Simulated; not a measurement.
The calculation's input:

```
crystal:
  lattice:
    - [5.1232057169, 2.9578841998, 3.9171011484]
    - [-5.1232057169, 2.9578841998, 3.9171011484]
    - [0.0, -5.9157683995, 3.9171011484]
  atoms:
    - { symbol: Te, position: [0.2927776432, 0.2927776432, 0.2927776432] }
    - { symbol: Te, position: [0.7072223568, 0.7072223568, 0.7072223568] }
    - { symbol: Te, position: [0.8759603814, 0.6182257381, 0.2474937263] }
    - { symbol: Te, position: [0.2474937263, 0.8759603814, 0.6182257381] }
    - { symbol: Te, position: [0.6182257381, 0.2474937263, 0.8759603814] }
    - { symbol: Te, position: [0.1240396186, 0.3817742619, 0.7525062737] }
    - { symbol: Te, position: [0.7525062737, 0.1240396186, 0.3817742619] }
    - { symbol: Te, position: [0.3817742619, 0.7525062737, 0.1240396186] }
    - { symbol: Mo, position: [0.9561824667, 0.2590810696, 0.0804626895] }
    - { symbol: Mo, position: [0.0804626895, 0.9561824667, 0.2590810696] }
    - { symbol: Mo, position: [0.2590810696, 0.0804626895, 0.9561824667] }
    - { symbol: Mo, position: [0.0438175333, 0.7409189304, 0.9195373105] }
    - { symbol: Mo, position: [0.9195373105, 0.0438175333, 0.7409189304] }
    - { symbol: Mo, position: [0.7409189304, 0.9195373105, 0.0438175333] }
kpoints:
  mp_grid: { grid: [5, 5, 5] }
scf:
  occupations: { method: fermi_dirac, width: 0.05 }
hamiltonian:
  xc: pbe
  pseudopotentials: { kind: paw, frozen_core: stored }
output:
  forces: true
  stress: true
  populations: true
  efg: { quadrupole_moments_barn: { Mo: -0.022 } }
  write_density: true
  write_potential: true
  elf: true
  volumetric_format: npy
relax:
  f_tol: 0.02
  max_steps: 60
```

Command:

```sh
dft run input.yaml --threads 4 --pin off --max-ram 8192MiB --backend cpu --events-out ev --progress --plain --runs-dir out
```

Below, planes, directions and counts refer to the conventional cell (a = 10.25 Å, b = 10.25 Å, c = 11.75 Å, α = 90.00°, β = 90.00°, γ = 120.00°).

The fields are those of the relaxed geometry.

Space group R-3; computed without spin polarisation.

Level of theory: DFT, PBE, plane-wave PAW, default files, scalar-relativistic, frozen cores.

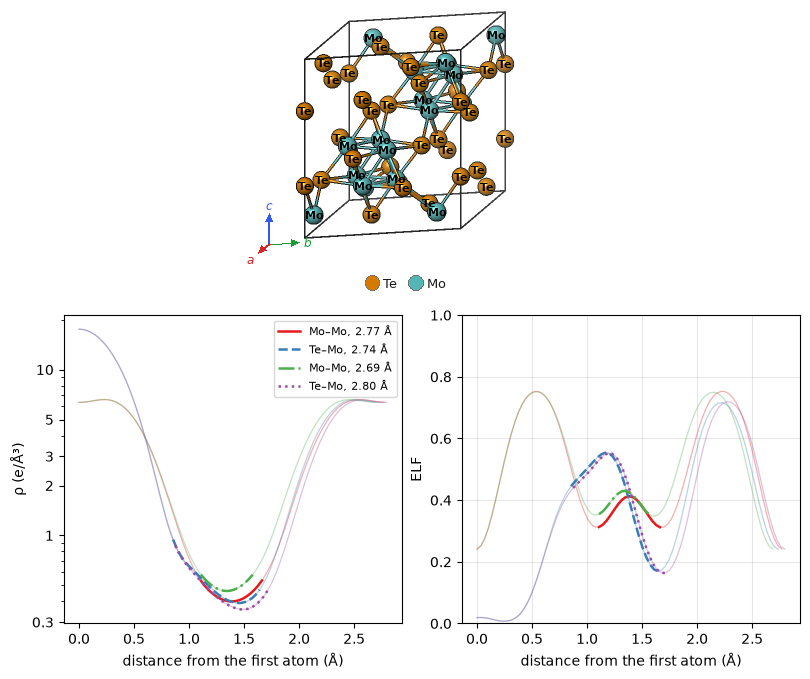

Te4Mo3. Valence charge density (pseudo) and ELF along straight lines between neighbouring atoms. Thin, pale parts lie inside the atomic spheres. The structure is drawn too.

Core electrons are frozen (PAW), and the valence fields are smoothed inside the atomic spheres.

> What can be read from the curves?

Mo–Mo (2.77 Å): ρ is about 0.4 e/Å³ halfway; the ELF is about 0.40 at the midpoint.
Te–Mo (2.74 Å): ρ is about 0.4 e/Å³ halfway; the ELF is about 0.40 at the midpoint.
Mo–Mo (2.69 Å): the density is about 0.46 e/Å³ at the midpoint; the ELF is about 0.45 at the midpoint.
Te–Mo (2.80 Å): ρ is about 0.37 e/Å³ halfway; the ELF is about 0.40 at the midpoint.

Time and hardware: the run behind this (14 atoms in its input) took 35 s of wall time on 4 threads of Intel Xeon Platinum 8375C (Ice Lake), with a peak memory of 1.8 GiB. The host was shared, and the program was a development build.
